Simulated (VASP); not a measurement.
**Which magnetic order does SmS take?**

Wanted: the lowest of several collinear orders of SmS. The start is a cell from a database of measured crystal structures.

Program: VASP 6.6.1. Level of theory: PBE, DFT+U (Sm f 6 eV), spin-polarised, from parallel moments; plane waves and PAW (Sm, S), in the first sound run; inputs show where later runs differ. Results are calculated unless marked as measured.

The database entry behind the starting cell differs from later determinations by our own check (inexact against later determinations), so it need not match the best structure at ambient conditions.

## 1. The starting structure

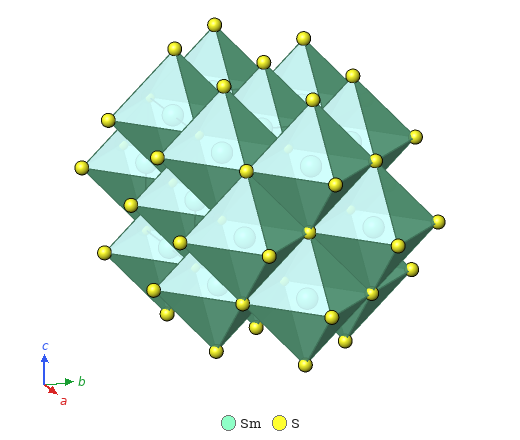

The cell as given, slightly off an axis (samarium green, sulfur yellow). 2×1×1 cells are drawn. This picture shows the conventional cell, with its axes. Some periodic images of atoms are drawn too.

As a file:

```
Sm S
1.0
     0.00000    2.94000    2.94000
     2.94000    0.00000    2.94000
     2.94000    2.94000    0.00000
Sm S
1 1
Cartesian
  2.9400 2.9400 2.9400
  0.0000 0.0000 0.0000
```

## 2. Magnetic order, 2 atoms, start order ferro

Each run starts from other signs of the moments at the same geometry and cutoff; gentle mixing helps it keep them. Any wave vector in a name is a fraction of the reciprocal vectors of the first cell as typed.

The input, INCAR:

```
SYSTEM = SmS
PREC = Accurate
ENCUT = 410
EDIFF = 1E-06
NELM = 150
ISMEAR = -1
SIGMA = 0.1
LREAL = .FALSE.
ALGO = Normal
GGA = PE
NBANDS = 18
ISPIN = 2
MAGMOM = 5 0
LDAU = .TRUE.
LDAUTYPE = 2
LDAUL = 3 -1
LDAUU = 6 0
LDAUJ = 0 0
LDAUPRINT = 1
LASPH = .TRUE.
LMAXMIX = 6
AMIX = 0.2
BMIX = 1E-04
AMIX_MAG = 0.8
BMIX_MAG = 1E-04
LORBIT = 11
LWAVE = .FALSE.
LCHARG = .TRUE.
KPAR = 4
```

The input, POSCAR:

```
SmS
1.0
    0.0000000000      2.9400000000      2.9400000000
    2.9400000000      0.0000000000      2.9400000000
    2.9400000000      2.9400000000      0.0000000000
Sm S
1 1
Direct
    0.5000000000      0.5000000000      0.5000000000
    0.0000000000      0.0000000000      0.0000000000
```

The input, KPOINTS:

```
Automatic mesh
0
Gamma
8 8 8
0 0 0
```

The projector-augmented-wave data sets are Sm and S (PBE family, release 64).

Started as:

```bash
> mpirun -np 4 vasp_std
```

What it wrote:

```text
[banner, memory and clock lines left out]
running    4 mpi-ranks, on    1 nodes
 distrk:  each k-point on    1 cores,    4 groups
 distr:  one band on    1 cores,    1 groups

 POSCAR found type information on POSCAR SmS
 POSCAR found :  2 types and       2 ions
 LDA part: xc-table for (Slater+PW92), standard interpolation
 POSCAR, INCAR and KPOINTS ok, starting setup
 FFT: planning ... GRIDC
 FFT: planning ... GRID_SOFT
 FFT: planning ... GRID
 WAVECAR not read
 entering main loop
       N       E                     dE             d eps       ncg     rms          rms(c)
DAV:   1     0.136162251667E+03    0.13616E+03   -0.72538E+03  2578   0.358E+03
DAV:   2     0.121437183864E+02   -0.12402E+03   -0.11387E+03  2694   0.308E+02
DAV:   3    -0.726375233213E+01   -0.19407E+02   -0.19018E+02  3376   0.125E+02
DAV:   4    -0.920700180978E+01   -0.19432E+01   -0.18991E+01  4092   0.305E+01
DAV:   5    -0.932738215799E+01   -0.12038E+00   -0.12020E+00  3410   0.705E+00    0.310E+01
DAV:   6    -0.146913127815E+02   -0.53639E+01   -0.52803E+00  3720   0.344E+01    0.196E+01
DAV:   7    -0.147650770294E+02   -0.73764E-01   -0.15355E+00  3160   0.288E+01    0.130E+01
DAV:   8    -0.150011568312E+02   -0.23608E+00   -0.11609E+00  3850   0.179E+01    0.106E+01
DAV:   9    -0.150501375562E+02   -0.48981E-01   -0.18233E-01  3494   0.871E+00    0.816E+00
DAV:  10    -0.151608606329E+02   -0.11072E+00   -0.16388E-01  3866   0.781E+00    0.364E+00
DAV:  11    -0.152040958030E+02   -0.43235E-01   -0.52672E-02  3936   0.348E+00    0.150E+00
DAV:  12    -0.152036441887E+02    0.45161E-03   -0.73095E-02  3250   0.534E+00    0.978E-01
DAV:  13    -0.152015975767E+02    0.20466E-02   -0.13418E-02  3624   0.153E+00    0.593E-01
DAV:  14    -0.152023374259E+02   -0.73985E-03   -0.79871E-04  3920   0.448E-01    0.466E-01
DAV:  15    -0.152022538240E+02    0.83602E-04   -0.22613E-03  3266   0.851E-01    0.266E-01
DAV:  16    -0.152025466959E+02   -0.29287E-03   -0.96406E-04  3680   0.330E-01    0.176E-01
DAV:  17    -0.152024035107E+02    0.14319E-03   -0.80459E-04  2954   0.544E-01    0.214E-02
DAV:  18    -0.152024105095E+02   -0.69988E-05   -0.53502E-05  3616   0.441E-02    0.237E-02
DAV:  19    -0.152024120171E+02   -0.15076E-05   -0.34101E-06  2832   0.267E-02    0.183E-02
DAV:  20    -0.152024136760E+02   -0.16589E-05   -0.67030E-07  2128   0.134E-02    0.120E-02
DAV:  21    -0.152024142494E+02   -0.57347E-06   -0.59090E-07  1952   0.146E-02
   1 F= -.15202414E+02 E0= -.15113089E+02  d E =-.178650E+00  mag=     5.9232
```

It took 20 s on 4 MPI ranks of AMD EPYC 9R45, shared host; peak memory 0.71 GiB.

Lines that name or quote the potential files are left out of all logs, and their timing lines are given in words.

Parts of OUTCAR (step 2):

```text
ion  position               nearest neighbor table
   1  0.500  0.500  0.500-   2 2.94   2 2.94   2 2.94   2 2.94   2 2.94   2 2.94
   2  0.000  0.000  0.000-   1 2.94   1 2.94   1 2.94   1 2.94   1 2.94   1 2.94

  LATTYP: Found a face centered cubic cell.
 ALAT       =     5.8800000000

 Subroutine GETGRP returns: Found 48 space group operations
 (whereof 48 operations were pure point group operations)

The static configuration has the point symmetry O_h .

 Found     29 irreducible k-points:

   k-points           NKPTS =     29   k-points in BZ     NKDIM =     29   number of bands    NBANDS=     18

   dimension x,y,z NGX =    28 NGY =   28 NGZ =   28
   dimension x,y,z NGXF=    56 NGYF=   56 NGZF=   56

   ENCUT  =  410.0 eV  30.13 Ry    5.49 a.u.   6.86  6.86  6.86*2*pi/ulx,y,z

   NELECT =      22.0000    total number of electrons

 k-points in reciprocal lattice and weights: Automatic mesh
   0.00000000  0.00000000  0.00000000       0.002
   0.12500000  0.00000000  0.00000000       0.016
   0.25000000  0.00000000  0.00000000       0.016
   0.37500000  0.00000000  0.00000000       0.016
   0.50000000  0.00000000  0.00000000       0.008
   0.12500000  0.12500000  0.00000000       0.012
   0.25000000  0.12500000  0.00000000       0.047
   0.37500000  0.12500000  0.00000000       0.047
   0.50000000  0.12500000  0.00000000       0.047
[...]
-0.37500000  0.50000000  0.12500000       0.023
  -0.25000000  0.50000000  0.25000000       0.012

atom =   1  type =  1  l = 3

 onsite density matrix

spin component  1

  0.7227  0.0000 -0.1981 -0.0000  0.0000  0.0000  0.0000
  0.0000  0.9775  0.0000  0.0000  0.0000 -0.0000 -0.0000
 -0.1981  0.0000  0.8249  0.0000 -0.0000  0.0000 -0.0000
 -0.0000  0.0000  0.0000  0.5692 -0.0000 -0.0000 -0.0000
  0.0000  0.0000 -0.0000 -0.0000  0.8249 -0.0000  0.1981
  0.0000 -0.0000  0.0000 -0.0000 -0.0000  0.9784  0.0000
  0.0000 -0.0000 -0.0000 -0.0000  0.1981  0.0000  0.7227

spin component  2

  0.0024 -0.0000  0.0011  0.0000  0.0000  0.0000  0.0000
 -0.0000  0.0001 -0.0000 -0.0000 -0.0000  0.0000  0.0000
  0.0011 -0.0000  0.0018  0.0000 -0.0000  0.0000  0.0000
  0.0000 -0.0000  0.0000  0.0033 -0.0000  0.0000 -0.0000
  0.0000 -0.0000 -0.0000 -0.0000  0.0018  0.0000 -0.0011
  0.0000  0.0000  0.0000  0.0000  0.0000  0.0009  0.0000
  0.0000  0.0000  0.0000 -0.0000 -0.0011  0.0000  0.0024

 occupancies and eigenvectors

  o =  0.0001  v =  0.0000  0.0000  0.0000  0.0000  0.0000  0.0000  0.0000  0.0000 -1.0000 -0.0000 -0.0000  0.0000  0.0000  0.0000      0.0000  0.0000  0.0000  0.0000  0.0000  0.0000  0.0000  0.0000  0.0000  0.0000  0.0000  0.0000  0.0000  0.0000
  o =  0.0009  v =  0.0000  0.0000  0.0000  0.0000  0.0000  0.0000  0.0000 -0.6124 -0.0000  0.7906  0.0000  0.0031  0.0000  0.0024      0.0000  0.0000  0.0000  0.0000  0.0000  0.0000  0.0000  0.0000  0.0000  0.0000  0.0000  0.0000  0.0000  0.0000
  o =  0.0009  v =  0.0000  0.0000  0.0000  0.0000  0.0000  0.0000  0.0000 -0.0024 -0.0000  0.0031 -0.0000 -0.7906  0.0007 -0.6124      0.0000  0.0000  0.0000  0.0000  0.0000  0.0000  0.0000  0.0000  0.0000  0.0000  0.0000  0.0000  0.0000  0.0000
  o =  0.0009  v =  0.0000  0.0000  0.0000  0.0000  0.0000  0.0000  0.0000 -0.0000 -0.0000  0.0000  0.0000 -0.0006 -1.0000 -0.0004      0.0000  0.0000  0.0000  0.0000  0.0000  0.0000  0.0000  0.0000  0.0000  0.0000  0.0000  0.0000  0.0000  0.0000
  o =  0.0033  v =  0.0000  0.0000  0.0000  0.0000  0.0000  0.0000  0.0000 -0.7906  0.0000 -0.6124  0.0004 -0.0013 -0.0000  0.0016      0.0000  0.0000  0.0000  0.0000  0.0000  0.0000  0.0000  0.0000  0.0000  0.0000  0.0000  0.0000  0.0000  0.0000
  o =  0.0033  v =  0.0000  0.0000  0.0000  0.0000  0.0000  0.0000  0.0000  0.0011 -0.0000  0.0008  0.8718 -0.3000  0.0000  0.3873      0.0000  0.0000  0.0000  0.0000  0.0000  0.0000  0.0000  0.0000  0.0000  0.0000  0.0000  0.0000  0.0000  0.0000
  o =  0.0033  v =  0.0000  0.0000  0.0000  0.0000  0.0000  0.0000  0.0000  0.0013  0.0000  0.0010 -0.4899 -0.5339 -0.0000  0.6892      0.0000  0.0000  0.0000  0.0000  0.0000  0.0000  0.0000  0.0000  0.0000  0.0000  0.0000  0.0000  0.0000  0.0000
  o =  0.5692  v = -0.0004 -0.0000 -0.0003 -0.9930  0.0722 -0.0000 -0.0932  0.0000  0.0000  0.0000  0.0000  0.0000  0.0000  0.0000      0.0000  0.0000  0.0000  0.0000  0.0000  0.0000  0.0000  0.0000  0.0000  0.0000  0.0000  0.0000  0.0000  0.0000
  o =  0.5692  v =  0.7898  0.0000  0.6118 -0.0056 -0.0268 -0.0000  0.0346  0.0000  0.0000  0.0000  0.0000  0.0000  0.0000  0.0000      0.0000  0.0000  0.0000  0.0000  0.0000  0.0000  0.0000  0.0000  0.0000  0.0000  0.0000  0.0000  0.0000  0.0000
  o =  0.5692  v = -0.0349 -0.0000 -0.0270 -0.1177 -0.6075 -0.0000  0.7843  0.0000  0.0000  0.0000  0.0000  0.0000  0.0000  0.0000      0.0000  0.0000  0.0000  0.0000  0.0000  0.0000  0.0000  0.0000  0.0000  0.0000  0.0000  0.0000  0.0000  0.0000
  o =  0.9775  v =  0.0000 -1.0000  0.0000  0.0000 -0.0000  0.0000 -0.0000  0.0000  0.0000  0.0000  0.0000  0.0000  0.0000  0.0000      0.0000  0.0000  0.0000  0.0000  0.0000  0.0000  0.0000  0.0000  0.0000  0.0000  0.0000  0.0000  0.0000  0.0000
  o =  0.9784  v =  0.0000  0.0000  0.0000 -0.0000  0.1989  0.9678  0.1540  0.0000  0.0000  0.0000  0.0000  0.0000  0.0000  0.0000      0.0000  0.0000  0.0000  0.0000  0.0000  0.0000  0.0000  0.0000  0.0000  0.0000  0.0000  0.0000  0.0000  0.0000
  o =  0.9784  v =  0.0000 -0.0000  0.0000  0.0000  0.7652 -0.2515  0.5927  0.0000  0.0000  0.0000  0.0000  0.0000  0.0000  0.0000      0.0000  0.0000  0.0000  0.0000  0.0000  0.0000  0.0000  0.0000  0.0000  0.0000  0.0000  0.0000  0.0000  0.0000
  o =  0.9784  v =  0.6124 -0.0000 -0.7906 -0.0000 -0.0000  0.0000  0.0000  0.0000  0.0000  0.0000  0.0000  0.0000  0.0000  0.0000      0.0000  0.0000  0.0000  0.0000  0.0000  0.0000  0.0000  0.0000  0.0000  0.0000  0.0000  0.0000  0.0000  0.0000

 average (electrostatic) potential at core
       1 -38.9811       2 -87.3362

 E-fermi :   4.7331

 spin component 1
 k-point     1 :       0.0000    0.0000    0.0000
  band No.  band energies     occupation
    ...
      8       1.8368      1.00000
      9       2.1595      1.00000
     10       2.1595      1.00000
     11       2.1595      1.00000
     12       2.2820      1.00000
     13       5.1085      0.02288
     14       5.1085      0.02288
     15       5.1086      0.02288
     16       5.6490      0.00011
     17       5.6490      0.00011
    ...

 k-point     2 :       0.1250    0.0000    0.0000
  band No.  band energies     occupation
    ...
      8       1.6130      1.00000
      9       2.1407      1.00000
     10       2.1407      1.00000
     11       2.1601      1.00000
     12       2.2906      1.00000
     13       4.8571      0.22456
     14       4.9255      0.12746
     15       4.9255      0.12745
     16       5.8060      0.00002
     17       5.9579      0.00000
    ...

 k-point     3 :       0.2500    0.0000    0.0000
  band No.  band energies     occupation
    ...
      9       2.1008      1.00000
     10       2.1008      1.00000
     11       2.1617      1.00000
     12       2.3187      1.00000
     13       4.6699      0.65295
     14       4.7649      0.42114
     15       4.7650      0.42112
     16       6.1712      0.00000
     17       6.7128      0.00000
     18       6.7129      0.00000

 k-point     4 :       0.3750    0.0000    0.0000
  band No.  band energies     occupation
    ...
     11       2.1632      1.00000
     12       2.3523      1.00000
     13       4.6017      0.78827
     14       4.6971      0.58916
     15       4.6971      0.58914
     16       6.8595      0.00000
     17       7.7472      0.00000
     18       7.7473      0.00000

 k-point     5 :       0.5000    0.0000    0.0000
  band No.  band energies     occupation
    ...
     11       2.1638      1.00000
     12       2.3672      1.00000
     13       4.5895      0.80796
     14       4.6788      0.63266
     15       4.6788      0.63264
     16       7.8058      0.00000
     17       7.9760      0.00000
     18       8.4050      0.00000

 k-point     6 :       0.1250    0.1250    0.0000
  band No.  band energies     occupation
    ...
      8       1.7101      1.00000
      9       2.1446      1.00000
     10       2.1621      1.00000
     11       2.1622      1.00000
     12       2.2914      1.00000
     13       4.8437      0.24877
     14       4.9542      0.09881
     15       4.9542      0.09881
     16       5.2447      0.00597
     17       6.2798      0.00000
    ...

  Total        0.0035993      0.0035993      0.0035993     -0.0000000      0.0000000      0.0000000
  in kB        0.1134629      0.1134629      0.1134629     -0.0000000      0.0000000      0.0000000
  external PRESSURE =       0.1134629 kB  Pullay stress =       0.0000000 kB

  energy-cutoff  :      410.00
  volume of cell :       50.82
      direct lattice vectors                 reciprocal lattice vectors
     0.000000000  2.940000000  2.940000000    -0.170068027  0.170068027  0.170068027
     2.940000000  0.000000000  2.940000000     0.170068027 -0.170068027  0.170068027
     2.940000000  2.940000000  0.000000000     0.170068027  0.170068027 -0.170068027

 POSITION                                       TOTAL-FORCE (eV/Angst)
 -----------------------------------------------------------------------------------
      2.94000      2.94000      2.94000        -0.000000      0.000000     -0.000000
      0.00000      0.00000      0.00000         0.000000     -0.000000      0.000000
 -----------------------------------------------------------------------------------
    total drift:                                0.000000      0.000000      0.000000

  FREE ENERGIE OF THE ION-ELECTRON SYSTEM (eV)
  ---------------------------------------------------
  free  energy   TOTEN  =       -15.2024142494 eV

  energy  without entropy=      -15.0237640838  energy(sigma->0) =      -15.11308917

 total charge
# of ion       s       p       d       f       tot
--------------------------------------------------
    1        2.025   5.685   0.343   5.625  13.677
    2        1.318   2.446   0.000   0.000   3.763
--------------------------------------------------
tot          3.343   8.130   0.343   5.625  17.441

 magnetization (x)
# of ion       s       p       d       f       tot
--------------------------------------------------
    1       -0.021  -0.099   0.089   5.601   5.570
    2       -0.007  -0.067   0.000   0.000  -0.075
--------------------------------------------------
tot         -0.028  -0.166   0.089   5.601   5.495

[... 6 further parts left out ...]
```

The cell holds one magnetic atom, so no antiferromagnetic order fits into it. The k-mesh is coarse for a metal. DFT+U on an f shell has many metastable occupations, and no search among them was made.

This step gave:

```
electronic cycles                                 : 21
electrons                                         : 22
free energy (TOTEN)                               : -15.20 eV
energy at zero smearing                           : -15.11 eV
Fermi energy                                      : 4.733 eV
moment of the cell, from the last line of the log : 5.92 μB
metallic                                          : yes
```

Spin moment in the PAW sphere by atom:

| atom | spin moment in the PAW sphere (μB) |
| --- | --- |
| Sm1 | 5.57 |
| S2 | -0.07 |

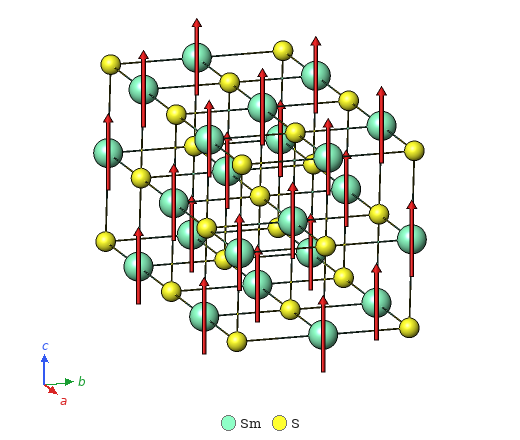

Spin moment in the PAW sphere as arrows, the longest 5.57 μB. Up and down stand for the sign. Arrows give size and sign along the axis of quantisation, drawn up and down the page. 2×1×1 conventional cells are drawn. Some periodic images of atoms are drawn too.

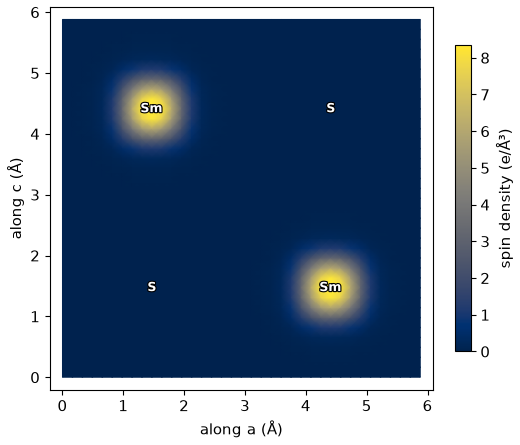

Spin density in the ac plane of the conventional cell at fractional y = 0.000, with atoms of Sm and S within 0.2 Å of it. The map starts off the cell's origin, so that atoms lie inside it.

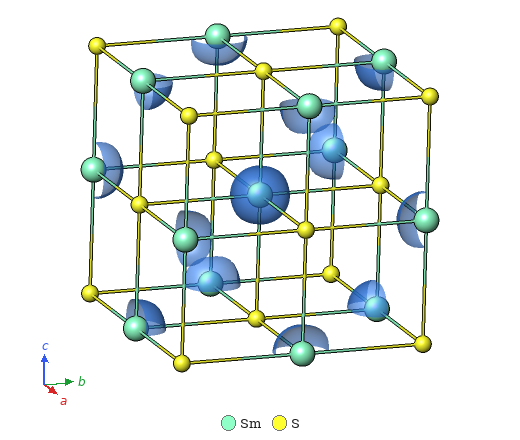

Surface of spin density = 1.2 e/Å³, which holds about 70 % of the integral of its size.

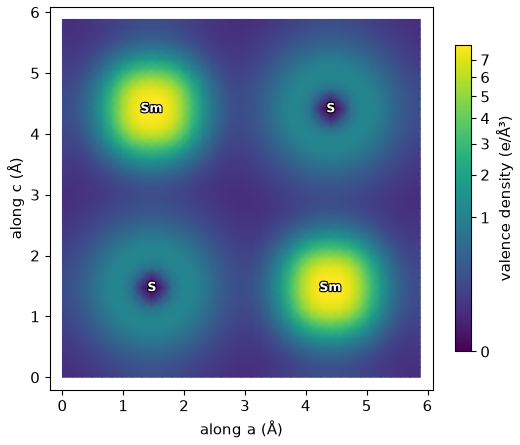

Valence density in the ac plane of the conventional cell at fractional y = 0.000, with atoms of Sm and S within 0.2 Å of it. It is the smooth field of the valence electrons, not physical close to the nuclei. The map starts off the cell's origin, so that atoms lie inside it. The colour scale is stretched toward low values.

The largest moment at the end is 5.57 μB, and the moments of the cell sum to 5.92 μB.

(Part 1 of 3 ends here.)

[Lines on the potential files, build, host, timing and source positions are cut from VASP's logs without a mark.]

[Logs are printed without paths, hosts, clocks, repeated set-up lines and the standing remarks that a program may print on its own settings, such as how far it seeks lower states.]

[Hosts, paths, dates, database ids (printed as entryN), source tags and the programs' standing remarks are cut or masked in the printed files.]

[Runs that stopped without an error message from VASP are left out.]

[In band tables of VASP the shares of atoms and orbitals are scaled to a sum of 1 inside the atoms' spheres.]
